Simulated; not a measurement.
# Single-point calculation, with input and output: C$_{3}$H$_{9}$B

The run: single-point calculation of C$_{3}$H$_{9}$B. Method and program: RKS PBE0-D4/def2-TZVPP.

The geometry is the reactant side of a reaction. The reaction was set up to form C2–H4 and to break B1–C2 and C3–H4 (atoms counted from 1 in the order of the input); sticks are drawn by distance alone. The geometry comes from this level: PBE0-D4/def2-TZVP.

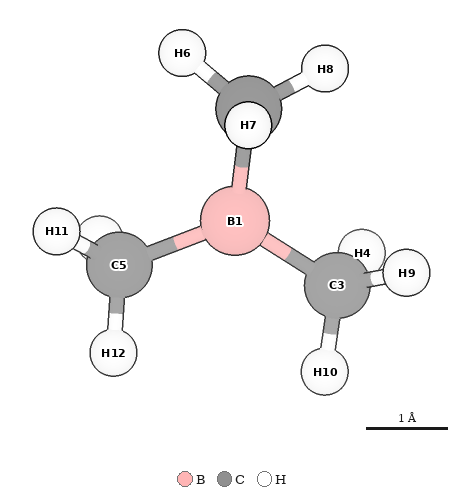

*The structure (ball-and-stick view, seen at a tilt; atoms are numbered from 1 in the order of the input).*

Bond lengths as drawn: B–C 1.57 Å and C–H 1.09 to 1.10 Å.

**The input**
```yaml
crystal:
  periodic: [false, false, false]
  atoms:
    - {symbol: B, position_ang: [-0.014262, 0.019786, -0.019209]}
    - {symbol: C, position_ang: [1.190783, 0.797444, 0.614727]}
    - {symbol: C, position_ang: [-1.372440, -0.069951, 0.760824]}
    - {symbol: H, position_ang: [-1.268803, -0.900225, 1.475690]}
    - {symbol: C, position_ang: [0.164082, -0.700445, -1.400921]}
    - {symbol: H, position_ang: [2.172453, 0.419827, 0.316655]}
    - {symbol: H, position_ang: [1.130383, 1.822279, 0.216669]}
    - {symbol: H, position_ang: [1.149154, 0.890884, 1.702799]}
    - {symbol: H, position_ang: [-1.577254, 0.813711, 1.372274]}
    - {symbol: H, position_ang: [-2.245563, -0.294142, 0.144240]}
    - {symbol: H, position_ang: [0.971164, -0.294802, -2.016301]}
    - {symbol: H, position_ang: [-0.750398, -0.765948, -1.995462]}
    - {symbol: H, position_ang: [0.450901, -1.738417, -1.171885]}
basis:
  gaussian: {orbitals: def2-TZVPP}
hamiltonian: {xc: pbe0, dispersion: d4}
output: {orbitals: {seedname: orbitals}}
```

Hardware: 4 threads of Arm Neoverse V1, 23 GiB of memory available, shared host.

Launched with:
```bash
dft run in.yaml --threads 4 --pin off --events-out ev --progress --plain --max-ram 9574MiB
```

**What the program printed**
```
Functional definition: PBE0
  name "PBE0"
  cite "Adamo & Barone, J. Chem. Phys. 110, 6158 (1999) doi:10.1063/1.478522"
  cite "Perdew, Burke & Ernzerhof, Phys. Rev. Lett. 77, 3865 (1996) doi:10.1103/PhysRevLett.77.3865"
  parent pbe
  parameter a = 0.25
  parameter kappa = 0.804
  parameter beta = 0.06672455060314922
  exchange = (1 - a)*pbe_x(kappa = kappa, mu = beta*pi^2/3) + a*exact_x
  correlation = pbe_c(beta = beta)
1240 factors; their error is unknown
mean field evaluation 1: about -3918.3468 eV, gradient 7.5e1 eV
mean field evaluation 2: about -3915.4019 eV, gradient 7.8e1 eV
mean field evaluation 4: about -3931.1317 eV, gradient 2.6e0 eV
mean field evaluation 8: about -3931.1498 eV, gradient 1.3e-2 eV
mean field evaluation 16: about -3931.1330 eV, gradient 1.8e-5 eV
mean field -3931.13295970 eV, -144.4664716514 hartree, gradient 1.8e-5 eV, S^2 0.000000; 0 other end points of the search recorded, 0 dependent functions left out
reference -3931.13299332 eV, -144.4664728868 hartree; 16, 16 occupied and 234, 234 virtual orbitals, 1240 factors
Total energy: -3931.30128808 eV, -144.4726576053 hartree
```

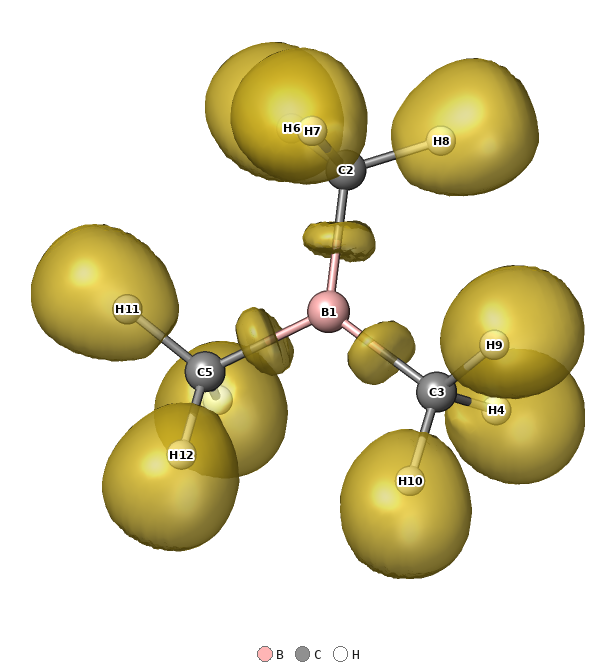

*Isosurface of the ELF at 0.9 (yellow), seen at a tilt. Only the valence region is drawn (cores and ρ < 0.01 e/Å³ removed).*

Values along some short contacts:

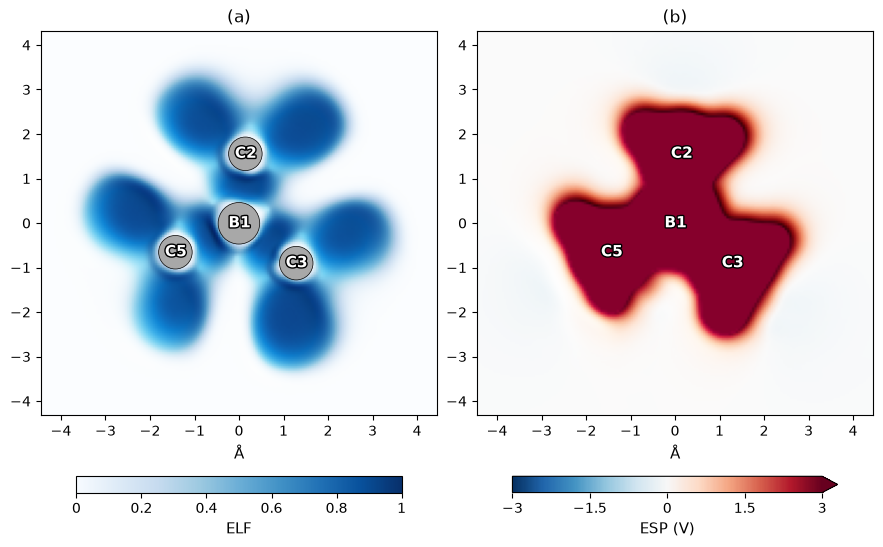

*(a) electron localisation function; (b) molecular electrostatic potential on the plane of atoms C2, B1 and C5. Grey discs, where drawn, cover atomic cores.*

Atoms in the plane: B and C. C–B (1.57 Å): the ELF peaks at about 0.95 between the atoms (a covalent bond).

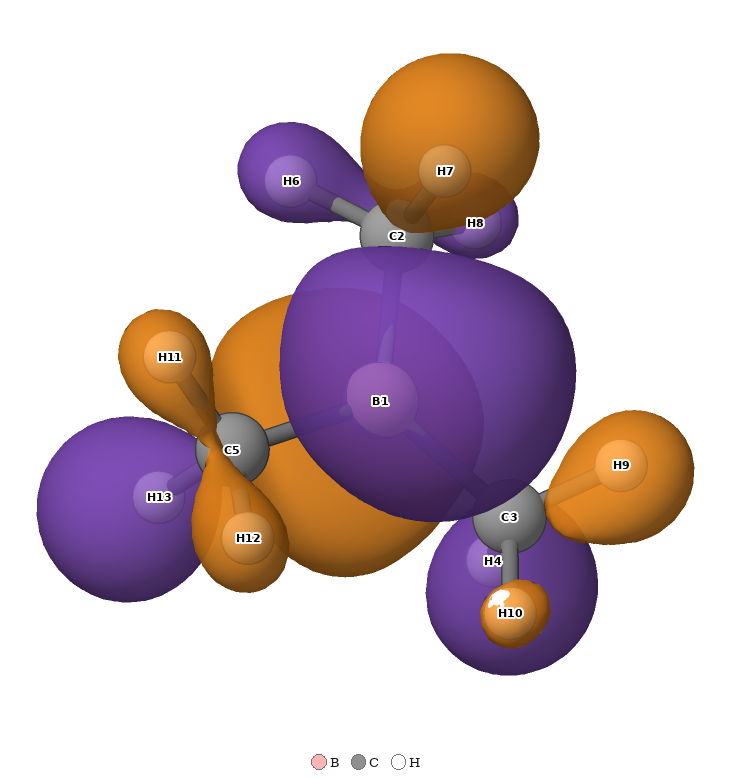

*One frontier orbital at ±0.08 Å⁻³ᐟ² (orange and purple are the two phases), seen at a tilt.*

The LUMO, at −0.10 eV. It lies mainly on B1 (50 %), C3 (10 %), C5 (10 %) and C2 (10 %).

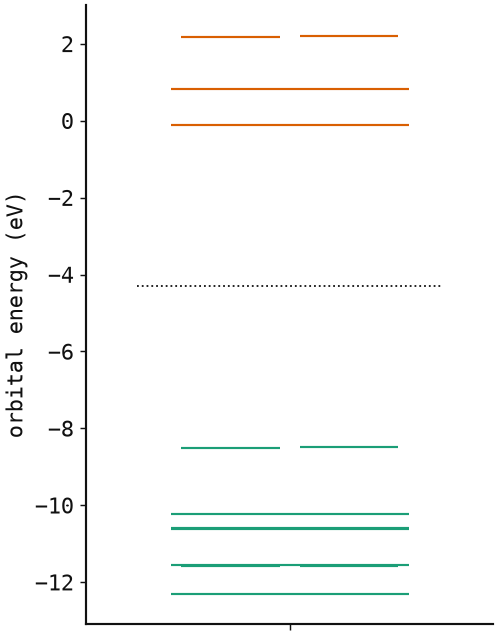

*Orbital energies near the frontier; the dotted line parts filled from empty levels, and levels within 0.02 eV of each other stand side by side.*

Highest filled −8.49 eV, lowest empty −0.10 eV, 8.39 eV apart.

**Key numbers**

- outcome: converged
- total energy: −3931.3013 eV
- mean-field energy: −3931.1330 eV
- dispersion energy: −0.1683 eV
- SCF solution under orbital rotations: stable
- HOMO: −8.49 eV
- LUMO: −0.10 eV
- wall time: 2.3 s (CPU time 8.3 s)
- peak memory: 0.48 GiB
